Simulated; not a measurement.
# Single-point calculation, with input and output: Ca$_{3}$SbP

System: Ca$_{3}$SbP (5 atoms in the cell).
Method: DFT PBE, scalar-relativistic, plane waves, PAW, no spin polarisation.

The structure derives from a Materials Project entry. Figures and captions count atoms from 1; the log counts them from 0 in places.

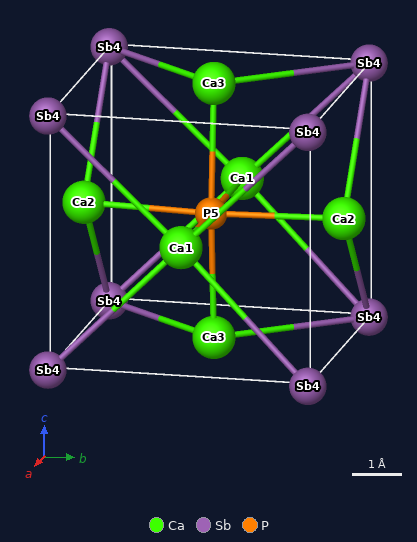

*The structure (ball-and-stick view of the cell of the calculation, seen slightly off an axis; atoms are numbered from 1 in the order of the input).*

**Input**
```yaml
crystal:
  lattice:
    - [5.4540302721, 0.0, 0.0]
    - [0.0, 5.4540302721, 0.0]
    - [0.0, 0.0, 5.38244377]
  atoms:
    - { symbol: Ca, position: [-0.0126606054, 0.5, 0.5] }
    - { symbol: Ca, position: [0.4498369121, 0.0, 0.5] }
    - { symbol: Ca, position: [0.4498369121, 0.5, 0.0] }
    - { symbol: Sb, position: [0.0385904291, 0.0, 0.0] }
    - { symbol: P, position: [0.4944957792, 0.5, 0.5] }
basis:
  ecutwfc: 420
kpoints:
  mp_grid: { grid: [6, 6, 6] }
hamiltonian:
  xc: pbe
  pseudopotentials: { kind: paw }
scf:
  occupations: { method: gaussian, width: 0.05 }
output:
  forces: true
  stress: true
  eigenvalues: true
```

Machine: 1 thread of Arm Neoverse N1, 98 GiB of memory available, shared host.

Run as:
```bash
dft run input.yaml --threads 1 --pin off --max-ram 2048MiB --backend cpu --events-out ev --progress --plain --runs-dir out
```

**What the program printed**
```
Engine: dft, aarch64-unknown-linux-gnu
Pseudopotentials: kind: paw
Pseudopotential: Ca, paw, valence charge 10, recommended cutoff 420 eV (normal), Ca.paw
Pseudopotential: Sb, paw, valence charge 15, recommended cutoff 420 eV (normal), Sb.paw
Pseudopotential: P, paw, valence charge 5, recommended cutoff 420 eV (normal), P.paw
Functional definition: PBE
  parameter kappa = 0.804
  parameter beta = 0.06672455060314922
  exchange = pbe_x(kappa = kappa, mu = beta*pi^2/3)
  correlation = pbe_c(beta = beta)
Crystal: 5 atoms, lattice volume = 160.109 Å³
Basis set: ecut = 420 eV, 3117 PW (Γ), exchange–correlation on 80×80×72 points (8 copies of the dense FFT grid, shifted against one another)
Bands: 30, of which v1, the nominal top of the filled ones, is band 25 counted from 1 (24 counted from 0)
Symmetry: 4 space group operations
Space group: Pmm2 (ITA 25), of the structure as read, at distance tolerance 5.4e-5 Å
k-points: 64 of 216 (time reversal used)
Non-local potential: Ca, projectors of the file, l = 0: 3, l = 1: 2, l = 2: 2
Non-local potential: Sb, projectors of the file, l = 0: 2, l = 1: 2, l = 2: 2, l = 3: 2
Non-local potential: P, projectors of the file, l = 0: 2, l = 1: 2, l = 2: 2
PAW form: soft (Blöchl's): semilocal exchange-correlation on the pseudo side does not see the compensation charge
PAW one-centre angular grid: Ca, 110 points (default); XC on 64 Gauss nodes
PAW one-centre angular grid: Sb, 590 points (default); XC on 64 Gauss nodes
PAW one-centre angular grid: P, 110 points (default); XC on 64 Gauss nodes
Initial density: superposition of atomic densities (neutral atoms: chi_scale 0, normalization atom), corrected by the library's trained network
Initial wavefunctions: pseudopotential atomic-orbital guess
Functional: x = pbe(κ = 0.804, μ = 0.2195149727645171), c = pbe(β = 0.06672455060314922)
SCF iter   1: F=—  HF=-12695.765092 eV  |F-HF|=—  |Δ(HF+E_count)|=         —  Δρ=1.34e-3  dr2=8.49e-3  ethr=1.77e-3  ⟨swp⟩=12.6  Hψ=11273  notcnv=0
preconditioner: auto → Resta (q_TF=auto, 2.247 Å⁻¹)  ε∞=5.6  [insulator: Δε(μ)=0.850 eV  Ē_g=5.464 eV  σ=0.050 eV  W_gap=1.00  n_scr=26 (ndim 8)  ℏωp=11.7 eV  f_vac=0.000  D(μ)=0.00/eV (n_scr^D=0)  ε∞_Penn≈5.6]
SCF iter   2: F=—  HF=-12695.764435 eV  |F-HF|=—  |Δ(HF+E_count)|=   6.58e-4  Δρ=7.70e-4  dr2=2.45e-3  ethr=1.70e-5  ⟨swp⟩=2.5  Hψ=3086  notcnv=0  defer=30
SCF iter   3: F=—  HF=-12695.764292 eV  |F-HF|=—  |Δ(HF+E_count)|=   1.43e-4  Δρ=2.41e-4  dr2=2.06e-4  ethr=4.89e-6  ⟨swp⟩=2.0  Hψ=2367  notcnv=0  defer=30
SCF iter   4: F=—  HF=-12695.764285 eV  |F-HF|=—  |Δ(HF+E_count)|=   6.16e-6  Δρ=8.62e-5  dr2=2.20e-5  ethr=4.11e-7  ⟨swp⟩=3.0  Hψ=3620  notcnv=0  defer=30
SCF iter   5: F=—  HF=-12695.764231 eV  |F-HF|=—  |Δ(HF+E_count)|=   5.45e-5  Δρ=2.07e-5  dr2=8.66e-7  ethr=4.40e-8  ⟨swp⟩=2.0  Hψ=2310  notcnv=0  defer=30
SCF iter   6: F=-12695.764232 eV  HF=-12695.764232 eV  |F-HF|=3.71e-8  |Δ(HF+E_count)|=   7.45e-7  Δρ=5.86e-6  dr2=9.38e-8  ethr=2.00e-10  ⟨swp⟩=12.7  Hψ=9825  notcnv=0
SCF 1 converged in 6 iterations: F = -12695.764232 eV  dr2 = 9.38e-8
  greatest PAW one-centre occupation: 0.995 electrons in one spin orbital (limit 2), on the Ca atom at site 2 (counted from 0), in its partial waves of l = 0
SCF converged after 6 iterations
Free energy (F): -12695.764232 eV
Harris-Foulkes:  -12695.764232 eV  (|F-HF|=3.71e-8)
Internal energy: -12695.764232 eV  (E = F + TS)
E sigma→0 (E₀):  -12695.764232 eV
Fermi energy:    6.416578 eV
--- Per-component energies (eV) ---
  E_band       = -670.828356
  E_kinetic    = 1110.633427
  E_local      = -4322.862657  (includes V_loc(G=0)·N_el)
  E_nonlocal   = 587.967958
  E_hartree    = 1661.084010
  E_xc         = -611.871573
  E_vxc        = -670.853408  (∫ρ·V_xc dr)
  E_paw        = -7721.025764  (= ΣΔE_a)
  E_vpaw       = -697.885638  (= ΣTr[D̂ρ^β])
  E_aug_tail   = -0.000017  (compensation charges beyond the density's cutoff)
  E_ewald      = -3399.689616
  E_smearing   = -0.000000  (= −TS)
  E_closure    = 0.000000  (closes the sum)
  Σ components = -12695.764232   (vs F -12695.764232, Δ=0.00e0)
--- Forces (eV/Å), atoms counted from 1 ---
  atom   1  Ca    -0.02878380     0.00000000     0.00000000
  atom   2  Ca     0.04392510     0.00000000     0.00000000
  atom   3  Ca     0.01732778     0.00000000     0.00000000
  atom   4  Sb     0.01710698     0.00000000     0.00000000
  atom   5  P     -0.04931035     0.00000000     0.00000000
  max |Σ_I F_I| component: 2.66e-4 eV/Å
--- Stress (GPa, compression-positive) ---
       -0.008077       0.000000       0.000000
        0.000000      -1.283977       0.000000
        0.000000       0.000000      -0.142402
  P = ⅓ Tr σ = -0.4782 GPa (-4.782 kbar)
--- Band table (eV; the first three rows and the last of 64) ---
  k-point 0: bands = ["-35.0936", "-34.9321", "-34.8807", "-21.6028", "-21.6019", "-21.6001", "-21.5973", "-21.5936", "-16.1666", "-16.1621", "-16.0936", "-15.9913", "-15.9837", "-15.9626", "-15.9416", "-15.8664", "-15.8400", "-3.5715", "-1.8540", "4.3888", "4.3927", "4.4696", "5.8919", "5.9584", "5.9847", "6.8484", "6.9484", "7.3359", "7.3956", "7.5962"]
  k-point 1: bands = ["-35.0936", "-34.9318", "-34.8810", "-21.6028", "-21.6019", "-21.6001", "-21.5973", "-21.5936", "-16.1654", "-16.1616", "-16.0900", "-15.9897", "-15.9827", "-15.9575", "-15.9458", "-15.8718", "-15.8475", "-3.4962", "-1.8377", "4.1422", "4.4133", "4.4226", "5.1911", "5.7226", "5.8044", "7.0995", "7.2622", "7.3714", "7.7204", "7.9838"]
  k-point 2: bands = ["-35.0934", "-34.9314", "-34.8815", "-21.6028", "-21.6019", "-21.6001", "-21.5973", "-21.5936", "-16.1629", "-16.1606", "-16.0824", "-15.9854", "-15.9802", "-15.9557", "-15.9447", "-15.8855", "-15.8635", "-3.3328", "-1.8122", "3.7049", "4.2842", "4.4703", "4.5213", "5.3616", "5.5021", "7.5005", "7.5095", "7.5532", "8.5817", "8.6068"]
  k-point 63: bands = ["-35.0929", "-34.9314", "-34.8816", "-21.6026", "-21.6019", "-21.6001", "-21.5973", "-21.5934", "-16.1721", "-16.1683", "-16.1351", "-16.0151", "-15.9900", "-15.9512", "-15.9030", "-15.9003", "-15.8104", "-2.6946", "-1.6631", "3.1685", "3.1755", "3.1766", "4.6031", "4.6116", "4.7219", "8.1202", "8.2128", "8.2802", "8.8941", "9.0733"]
```

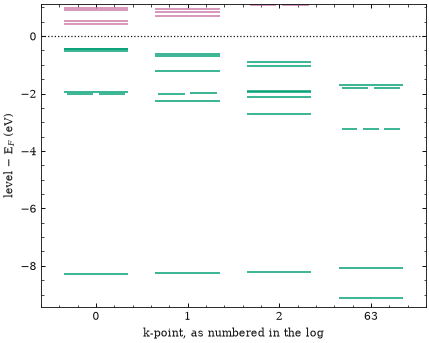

*Kohn–Sham levels near the Fermi level (dotted) at the few k-points that the log prints; levels within 0.02 eV of each other stand side by side.*

Among these points the highest filled and lowest empty levels are 0.86 eV apart, which is the gap on the mesh.

**Key numbers**

```tsv
quantity	value
outcome	converged
space group (tolerance 0.01 Å)	Pmm2 (25)
electrons treated	50
free energy	−12695.7642 eV
Fermi energy	6.417 eV
gap on the k-point mesh	0.86 eV
pressure	−0.48 GPa
largest force (length of the vector)	0.049 eV/Å
wall time	54 s
peak memory	0.49 GiB
```
